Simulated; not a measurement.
## Charge state +2 of V_O in MgO (Fm-3m)

Aim: the structure, spin and electronic states of V_O in MgO (Fm-3m) with charge +2. The model is a cell of 54 host atoms with 1 O taken out.

Method: plane-wave PAW DFT, r2SCAN; relaxation and single points of a defect supercell at fixed charge in a uniform background.

**1. Starting point**

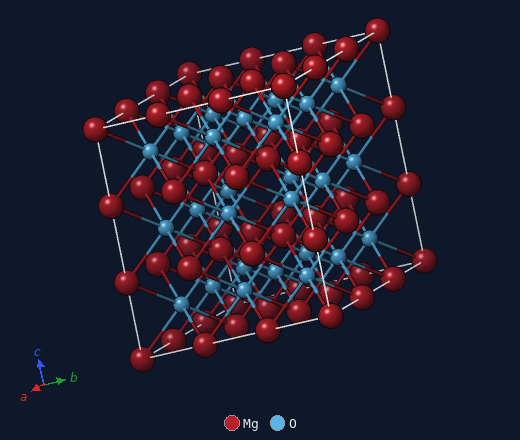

Start, viewed slightly off an axis; magnesium red, oxygen blue. Bonds to atoms that aren't drawn are left out. Some periodic images of atoms are drawn too.

The cell holds 53 atoms: 27 Mg and 26 O. Cell: a = 8.925 Å, b = 8.925 Å, c = 8.925 Å, α = 60.0°, β = 60.0°, γ = 60.0°. It derives from MgO (space group Fm-3m). Nearest the centre at fractional (0.500, 0.500, 0.500): Mg46 at 2.10 Å, Mg50 at 2.10 Å, Mg34 at 2.10 Å, Mg28 at 2.10 Å, Mg44 at 2.10 Å, Mg32 at 2.10 Å, O29 at 2.98 Å, O12 at 2.98 Å. The cell carries charge +2.

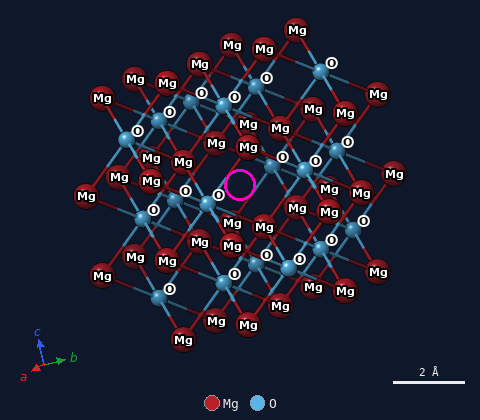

The atoms within 5 Å of the centre. A ring marks the centre wherever it is empty.

Coordinates:

```xyz
53
Lattice="0.0000 6.3112 6.3112 6.3112 0.0000 6.3112 6.3112 6.3112 0.0000" Properties=species:S:1:pos:R:3 pbc="T T T"
Mg    0.0000    0.0000    0.0000
O     2.1037    2.1037    2.1037
Mg    2.1037    2.1037    0.0000
O     4.2075    4.2075    2.1037
Mg    4.2075    4.2075    0.0000
O     6.3112    6.3112    2.1037
Mg    2.1037    0.0000    2.1037
O     4.2075    2.1037    4.2075
Mg    4.2075    2.1037    2.1037
O     6.3112    4.2075    4.2075
Mg    6.3112    4.2075    2.1037
O     8.4150    6.3112    4.2075
Mg    4.2075    0.0000    4.2075
O     6.3112    2.1037    6.3112
Mg    6.3112    2.1037    4.2075
O     8.4150    4.2075    6.3112
Mg    8.4150    4.2075    4.2075
O    10.5187    6.3112    6.3112
Mg    0.0000    2.1037    2.1037
O     2.1037    4.2075    4.2075
Mg    2.1037    4.2075    2.1037
O     4.2075    6.3112    4.2075
Mg    4.2075    6.3112    2.1037
O     6.3112    8.4150    4.2075
Mg    2.1037    2.1037    4.2075
O     4.2075    4.2075    6.3112
Mg    4.2075    4.2075    4.2075
Mg    6.3112    6.3112    4.2075
O     8.4150    8.4150    6.3112
Mg    4.2075    2.1037    6.3112
O     6.3112    4.2075    8.4150
Mg    6.3112    4.2075    6.3112
O     8.4150    6.3112    8.4150
Mg    8.4150    6.3112    6.3112
O    10.5187    8.4150    8.4150
Mg    0.0000    4.2075    4.2075
O     2.1037    6.3112    6.3112
Mg    2.1037    6.3112    4.2075
O     4.2075    8.4150    6.3112
Mg    4.2075    8.4150    4.2075
O     6.3112   10.5187    6.3112
Mg    2.1037    4.2075    6.3112
O     4.2075    6.3112    8.4150
Mg    4.2075    6.3112    6.3112
O     6.3112    8.4150    8.4150
Mg    6.3112    8.4150    6.3112
O     8.4150   10.5187    8.4150
Mg    4.2075    4.2075    8.4150
O     6.3112    6.3112   10.5187
Mg    6.3112    6.3112    8.4150
O     8.4150    8.4150   10.5187
Mg    8.4150    8.4150    8.4150
O    10.5187   10.5187   10.5187
```

Screening for the image-charge correction: ε∞ = 3.24, ε0 = 10.37, from a response run on this crystal (DFPT, PBEsol) at that run's own cell.

The cell's shortest repeat is 8.9 Å.

**2. Relaxation, r2SCAN**

Random displacements of about 0.05 Å break the site symmetry at the start, so that the relaxation can reach a distorted minimum if there is one. Forces are taken at one point at (¼, ¼, ¼). The cell holds 2 electrons fewer than the neutral one, with a uniform background that keeps it neutral on the whole.

qp2.relax/input.yaml

```yaml
crystal:
  lattice:
    - [0.0, 2.10374764, 2.10374764]
    - [2.10374764, 0.0, 2.10374764]
    - [2.10374764, 2.10374764, 0.0]
  atoms:
    - { symbol: Mg, position: [0.0, 0.0, 0.0] }
    - { symbol: O, position: [0.5, 0.5, 0.5] }
  supercell: [3, 3, 3]
  defects: [{ vacancy: 27 }]
total_charge: 2
basis:
  ecutwfc: 500
  xc_grid: 2
hamiltonian:
  xc: r2scan
  pseudopotentials: { kind: paw, paw: { folder: soft_1 } }
kpoints:
  mp_grid: { grid: [1, 1, 1], shift: [0.25, 0.25, 0.25] }
scf:
  occupations: { method: fixed }
  max_iter: 100
output:
  forces: true
  charged_corrections: { epsilon: 3.24, static_epsilon: 10.37 }
relax:
  f_tol: 0.02
  max_steps: 80
  random_displacement: { amplitude: 0.05, seed: 4055 }
checkpoint:
  write: "../qp2.relax.run"
  compress: false
  write_wavefunctions: true
  write_every: 100000
```

Launch:

```bash
> dft run input.yaml --threads 4 --pin off --max-ram 7536MiB --backend cpu --events-out ev --progress --plain --runs-dir out
```

Numbers of over 12 decimals in the logs are rounded to 6 here.

Output:

```text
[... repeated set-up lines and file paths are left out, and long positions are rounded to six places ...]
Engine: dft, aarch64-unknown-linux-gnu
Pseudopotentials: kind: paw
Pseudopotential: Mg, paw, valence charge 10, recommended cutoff 500 eV (meta_gga), soft_1/Mg.paw
Pseudopotential: O, paw, valence charge 6, recommended cutoff 500 eV (meta_gga), soft_1/O.paw
Functional definition: r2SCAN
  parameter k0 = 0.174
  parameter k1 = 0.065
  parameter a1 = 4.9479
  exchange = r2scan_x(k0 = k0, k1 = k1, a1 = a1)
  correlation = r2scan_c
Crystal: 53 atoms, lattice volume = 502.776 Å³
Basis set: ecut = 500 eV, 12675 PW (Γ), exchange–correlation on 144×144×144 points (8 copies of the dense FFT grid, shifted against one another)
Bands: 265, of which v1, the nominal top of the filled ones, is band 212 counted from 1 (211 counted from 0)
Symmetry: 1 space group operations
k-points: 1
Non-local potential: Mg, projectors of the file, l = 0: 3, l = 1: 2, l = 2: 1
Non-local potential: O, projectors of the file, l = 0: 2, l = 1: 2, l = 2: 1
PAW form: soft (Blöchl's): semilocal exchange-correlation on the pseudo side does not see the compensation charge
PAW frozen core: Mg, regenerated for the run's functional (the file was generated under x = pbe(κ = 0.804, μ = 0.219515), c = pbe(β = 0.066725))
PAW frozen core: O, regenerated for the run's functional (the file was generated under x = pbe(κ = 0.804, μ = 0.219515), c = pbe(β = 0.066725))
PAW one-centre angular grid: Mg, 302 points (default); XC on 224 Gauss nodes
PAW one-centre angular grid: O, 302 points (default); XC on 160 Gauss nodes
Initial density: superposition of atomic densities (chi_scale 0.1, normalization cell, long waves kept (reshape's long-wave potential 0.32 eV rms))
Initial wavefunctions: pseudopotential atomic-orbital guess
Functional: x = r2scan, c = r2scan; τ floored in thin density (d = 2e-4 eV/Å³)
SCF iter   1: F=—  HF=-66889.151276 eV  |F-HF|=—  |Δ(HF+E_count)|=         —  Δρ=8.99e-2  dr2=2.34e1  dr2_τ=1.78e0  ethr=3.10e-3  ⟨swp⟩=5.0  Hψ=755  notcnv=0  defer=51
preconditioner: auto → Resta (q_TF=auto, 2.652 Å⁻¹)  ε∞=3.0  [insulator: Δε(μ)=1.515 eV  Ē_g=16.771 eV  n_scr=168 (ndim 8)  ℏωp=23.9 eV  f_vac=0.000  ε∞_Penn≈3.0]
SCF iter   2: F=—  HF=-66893.935060 eV  |F-HF|=—  |Δ(HF+E_count)|=    4.78e0  Δρ=4.48e-2  dr2=6.69e0  dr2_τ=2.81e-1  ethr=3.10e-3  ⟨swp⟩=2.0  Hψ=473  notcnv=0  defer=49
SCF iter   3: F=—  HF=-66897.636042 eV  |F-HF|=—  |Δ(HF+E_count)|=    3.70e0  Δρ=9.08e-3  dr2=2.85e-1  dr2_τ=2.31e-2  ethr=1.58e-3  ⟨swp⟩=3.0  Hψ=409  notcnv=0  defer=51
SCF iter   4: F=—  HF=-66897.861507 eV  |F-HF|=—  |Δ(HF+E_count)|=   2.25e-1  Δρ=3.76e-3  dr2=6.37e-2  dr2_τ=6.37e-3  ethr=6.73e-5  ⟨swp⟩=2.0  Hψ=381  notcnv=0  defer=51
SCF iter   5: F=—  HF=-66897.853038 eV  |F-HF|=—  |Δ(HF+E_count)|=   8.47e-3  Δρ=9.95e-4  dr2=2.59e-3  dr2_τ=2.40e-4  ethr=1.50e-5  ⟨swp⟩=3.0  Hψ=325  notcnv=0  defer=51
SCF iter   6: F=—  HF=-66897.857333 eV  |F-HF|=—  |Δ(HF+E_count)|=   4.29e-3  Δρ=3.69e-4  dr2=5.21e-4  dr2_τ=5.85e-5  ethr=6.11e-7  ⟨swp⟩=2.0  Hψ=323  notcnv=0  defer=51
SCF iter   7: F=—  HF=-66897.857393 eV  |F-HF|=—  |Δ(HF+E_count)|=   6.07e-5  Δρ=1.23e-4  dr2=7.11e-5  dr2_τ=7.97e-6  ethr=1.23e-7  ⟨swp⟩=2.0  Hψ=322  notcnv=0  defer=51
SCF iter   8: F=-66897.857402 eV  HF=-66897.857401 eV  |F-HF|=1.17e-6  |Δ(HF+E_count)|=   7.78e-6  Δρ=3.14e-5  dr2=6.67e-6  dr2_τ=3.00e-7  ethr=2.36e-9  ⟨swp⟩=4.0  Hψ=782  notcnv=0
SCF 1 converged in 8 iterations: F = -66897.857402 eV  dr2 = 6.67e-6
  greatest PAW one-centre occupation: 1.000 electrons in one spin orbital (limit 2), on the Mg atom at site 24 (counted from 0), in its partial waves of l = 0
relax step   1: F+E_penalty+E_count = -66897.85740223 eV  Δ(F+E_penalty+E_count) = +0.000e0 eV  max|allowed force component| = 3.820e0 eV/Å  Δτ_max = 0.0000 Å  (8 SCF iters, dr2 threshold 1.00e-5 eV, accepted)
[... the SCF cycles and remarks between the steps are left out from here to the last step ...]
relax step   2: F+E_penalty+E_count = -66900.58489824 eV  Δ(F+E_penalty+E_count) = -2.727e0 eV  max|allowed force component| = 1.008e0 eV/Å  Δτ_max = 0.1951 Å  (6 SCF iters, dr2 threshold 1.00e-4 eV, accepted)
relax step   3: F+E_penalty+E_count = -66901.07768944 eV  Δ(F+E_penalty+E_count) = -4.928e-1 eV  max|allowed force component| = 9.941e-2 eV/Å  Δτ_max = 0.0634 Å  (6 SCF iters, dr2 threshold 6.35e-5 eV, accepted)
relax step   4: F+E_penalty+E_count = -66901.08123215 eV  Δ(F+E_penalty+E_count) = -3.543e-3 eV  max|allowed force component| = 6.580e-3 eV/Å  Δτ_max = 0.0060 Å  (5 SCF iters, dr2 threshold 6.18e-7 eV, accepted)
iter 1 solved again at ethr=5.98e-11 eV; its pass at ethr=3.10e-3 eV (dr2=2.53e-7 eV) is discarded
SCF iter   1: F=—  HF=-66901.081232 eV  |F-HF|=—  |Δ(HF+E_count)|=         —  Δρ=8.97e-6  dr2=2.54e-7  dr2_τ=1.70e-8  ethr=5.98e-11  ⟨swp⟩=1.0  Hψ=645  notcnv=0  defer=48
SCF iter   2: F=-66901.081232 eV  HF=-66901.081232 eV  |F-HF|=3.48e-8  |Δ(HF+E_count)|=   7.11e-8  Δρ=5.18e-6  dr2=9.31e-8  dr2_τ=5.15e-9  ethr=2.36e-11  ⟨swp⟩=2.0  Hψ=767  notcnv=0
SCF 5 converged in 2 iterations: F = -66901.081232 eV  dr2 = 9.31e-8
relax step   5: F+E_penalty+E_count = -66901.08123219 eV  Δ(F+E_penalty+E_count) = -3.639e-8 eV  max|allowed force component| = 6.633e-3 eV/Å  Δτ_max = 0.0000 Å  (2 SCF iters, accepted)
NSCF: frozen V_eff on 1 k-points
the band table was solved once a step of the walk had ended and its energy, with any forces and stress, was formed, with the checks that follow a solve (1100 applications of the Hamiltonian). They found nothing against the state; [...]
iter 1 solved again at ethr=2.19e-11 eV; its pass at ethr=3.10e-3 eV (dr2=9.30e-8 eV) is discarded
SCF iter   1: F=—  HF=-66901.081232 eV  |F-HF|=—  |Δ(HF+E_count)|=         —  Δρ=5.18e-6  dr2=9.31e-8  dr2_τ=5.15e-9  ethr=2.19e-11  ⟨swp⟩=1.0  Hψ=736  notcnv=0
SCF iter   2: F=-66901.081232 eV  HF=-66901.081232 eV  |F-HF|=1.30e-8  |Δ(HF+E_count)|=   2.86e-8  Δρ=3.13e-6  dr2=3.84e-8  dr2_τ=1.75e-9  ethr=2.19e-11  ⟨swp⟩=3.0  Hψ=579  notcnv=0
SCF 6 converged in 2 iterations: F = -66901.081232 eV  dr2 = 3.84e-8
NSCF: frozen V_eff on 1 k-points
the band table was solved once a step of the walk had ended and its energy, with any forces and stress, was formed, with the checks that follow a solve (780 applications of the Hamiltonian). They found nothing against the state; [...]
SCF converged after 2 iterations
Free energy (F): -66901.081232 eV
Harris-Foulkes:  -66901.081232 eV  (|F-HF|=1.30e-8)
Internal energy: -66901.081232 eV  (E = F + TS)
E sigma→0 (E₀):  -66901.081232 eV
Fermi energy:    7.507962 eV
--- Per-component energies (eV) ---
  E_band       = -8484.911751
  E_kinetic    = 6407.179525
  E_local      = -46523.502809  (includes V_loc(G=0)·N_el)
  E_nonlocal   = 6605.390950
  E_hartree    = 15618.576639
  E_xc         = -2574.639512
  E_vxc        = -3709.420523  (∫ρ·V_xc dr)
  E_paw        = -12502.900355  (= ΣΔE_a)
  E_vpaw       = -2739.074474  (= ΣTr[D̂ρ^β])
  E_aug_tail   = 0.006848  (compensation charges beyond the density's cutoff)
  E_vtau       = 237.357466  (kinetic-family band-sum trace: ∫τ·v_τ [+ j·A + Jᵃ·Aᵃ] dr)
  E_ewald      = -33929.654430
  E_core_change = -1.538087  (= ΣΔE_core)
  E_smearing   = -0.000000  (= −TS)
  E_closure    = 0.000000  (closes the sum)
  E_deformation_potential = 36.283725  (in the stress; not in F)
  Σ components = -66901.081232   (vs F -66901.081232, Δ=0.00e0)
--- Forces (eV/Å), atoms counted from 1 ---
  atom   1  Mg    -0.00045038    -0.00031891    -0.00042835
  atom   2  O      0.00026544    -0.00028778    -0.00026620
  [... 9 atoms left out ...]
  atom  12  O     -0.00195202     0.00039331     0.00342987
  [... 3 atoms left out ...]
  atom  16  O     -0.00332083     0.00356743     0.00034612
  [... 11 atoms left out ...]
  atom  28  Mg    -0.00088663     0.00088205     0.00577873
  atom  29  O     -0.00079371    -0.00021718     0.00032765
  [... 1 atom left out ...]
  atom  31  O     -0.00155897     0.00379913    -0.00316198
  atom  32  Mg     0.00043437     0.00515567    -0.00036890
  [... 1 atom left out ...]
  atom  34  Mg    -0.00679289     0.00038773    -0.00136941
  [... 9 atoms left out ...]
  atom  44  Mg     0.00539335    -0.00007476    -0.00035305
  [... 1 atom left out ...]
  atom  46  Mg    -0.00104164    -0.00601673    -0.00082931
  [... 3 atoms left out ...]
  atom  50  Mg    -0.00032412     0.00011248    -0.00557136
  [... 3 atoms left out ...]
  max |Σ_I F_I| component: 1.06e-2 eV/Å
--- Charged-cell corrections in eV (Makov–Payne, q = +2.000 e, ε = 10.370) ---
  F (periodic)     = -66901.081232  (uncorrected; the corrections below are reported, never added to it)
  E_corr1          = +1.008752  (monopole, q²α_M/2εL)
  F Makov-Payne    = -66900.072480  (F + E_corr1; no measured alignment; for a localised charge, not one spread in a band: unchecked)
  no potential alignment in this run, which stands beside a crystal: run the host's input off dft write-host-input, and read the two finished runs by dft place-levels (neither reads a slab, a wire or a sheet, whose cell leaves a vacuum)
--- Band table (eV) ---
  k-point 0: bands = ["-67.5146", "-67.5138", "-67.5137", "-67.5135", [... 257 left out ...] "21.0740", "21.0742", "21.1546", "21.1548"]
--- Relaxed structure (5 steps of the walk, 5 accepted, 0 SCFs on fresh bases) ---
  F+E_penalty+E_count = -66901.08123219 eV   max|allowed force component| = 6.633e-3 eV/Å
  atoms:
    - { symbol: Mg, position: [-2.5791031462738608e-6, -0.000801, 0.000329] }
    - { symbol: O, position: [0.166311, 0.165504, 0.166650] }
    [... 9 atoms left out ...]
    - { symbol: O, position: [0.173120, 0.499197, 0.827187] }
    [... 3 atoms left out ...]
    - { symbol: O, position: [0.173093, 0.826079, 0.500332] }
    [... 11 atoms left out ...]
    - { symbol: Mg, position: [0.318596, 0.317819, 0.681738] }
    - { symbol: O, position: [0.500000, 0.499230, 0.826959] }
    [... 1 atom left out ...]
    - { symbol: O, position: [0.499989, 0.826074, 0.173455] }
    - { symbol: Mg, position: [0.318607, 0.680611, 0.318924] }
    [... 1 atom left out ...]
    - { symbol: Mg, position: [0.318572, 0.680626, 0.681700] }
    [... 9 atoms left out ...]
    - { symbol: Mg, position: [0.681410, 0.317807, 0.318932] }
    [... 1 atom left out ...]
    - { symbol: Mg, position: [0.681376, 0.317794, 0.681725] }
    [... 3 atoms left out ...]
    - { symbol: Mg, position: [0.681377, 0.680605, 0.318906] }
    [... 3 atoms left out ...]
```

It took 47 s on 4 threads of Arm Neoverse V2, shared host; peak memory 1.4 GiB.

Relaxation path:

```
step  energy less that of the first step (eV)  largest force component (eV/Å)
   1                                   0.0000                          3.8205
   2                                  -2.7275                          1.0082
   3                                  -3.2203                          0.0994
   4                                  -3.2238                          0.0066
   5                                  -3.2238                          0.0066
```

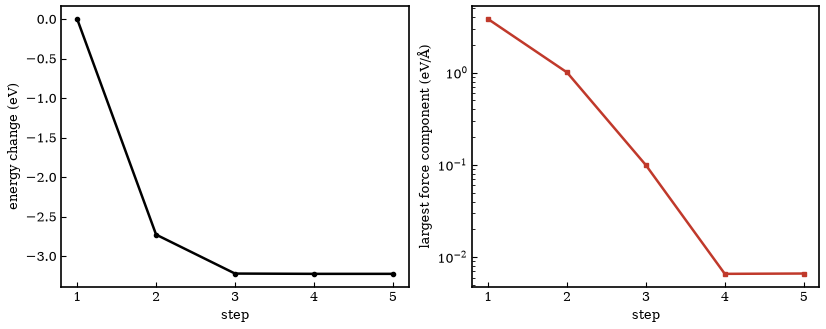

Energy and largest force along the relaxation.

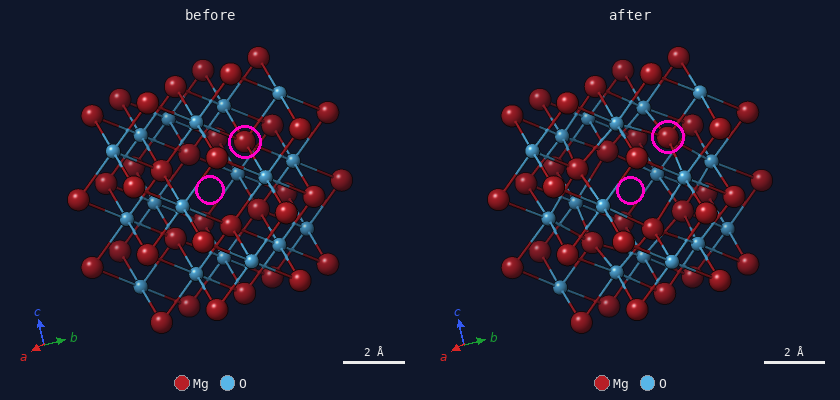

Before and after: the atoms that start within 5 Å of the centre. Mg34, which moves most, is ringed if it is among them. A ring with no atom in it marks the empty centre.

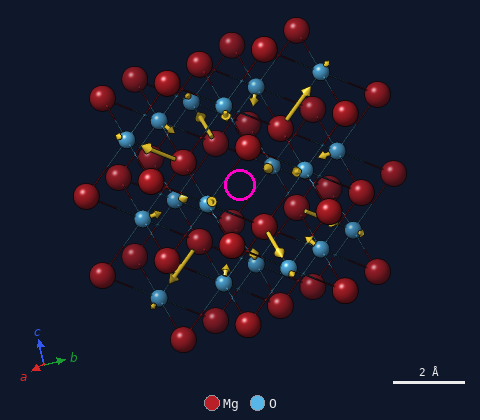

Displacements in the relaxation from the typed sites near the centre, exaggerated, the mean shift taken out; the longest in the cell stands for 0.19 Å. A ring marks the centre wherever it is empty.

The atoms that moved most (Å, from the sites as typed, ahead of the random displacement, the mean shift of all atoms taken out):

```
atom      dx      dy      dz  length
Mg34   0.186   0.000   0.000   0.186
Mg50   0.000   0.000   0.186   0.186
Mg46   0.000   0.186   0.000   0.186
Mg32   0.000  -0.186   0.000   0.186
Mg44  -0.186   0.000   0.000   0.186
Mg28   0.000   0.000  -0.186   0.186
 O22   0.042   0.000   0.042   0.060
 O29  -0.042  -0.042   0.000   0.060
```

The largest force component ends at 0.0066 eV/Å, within the tolerance of 0.02 eV/Å. The energy fell by 3.22 eV, counted from the randomly displaced start.

The atoms nearest to the centre after the run:

```
atom  distance (Å)
Mg50         2.285
Mg34         2.287
Mg32         2.288
Mg46         2.292
Mg44         2.293
Mg28         2.295
 O33         2.910
 O31         2.912
 O45         2.913
 O16         2.914
 O29         2.915
 O43         2.916
 O26         2.916
 O10         2.918
 O12         2.919
 O39         2.921
```

(Part 1 of 2 ends here.)

[Logs are printed without paths, hosts, clocks, repeated set-up lines and the standing remarks that a program may print on its own settings, such as how far it seeks lower states.]

[Hosts, paths, dates, database ids (printed as entryN), source tags and the programs' standing remarks are cut or masked in the printed files.]

[A defect's name tells the site on which it was built; relaxed atoms can leave that site.]

[For some hosts the program warned that the k-mesh of the response run may be too coarse for force constants and the static dielectric constant; such warnings are not shown here.]
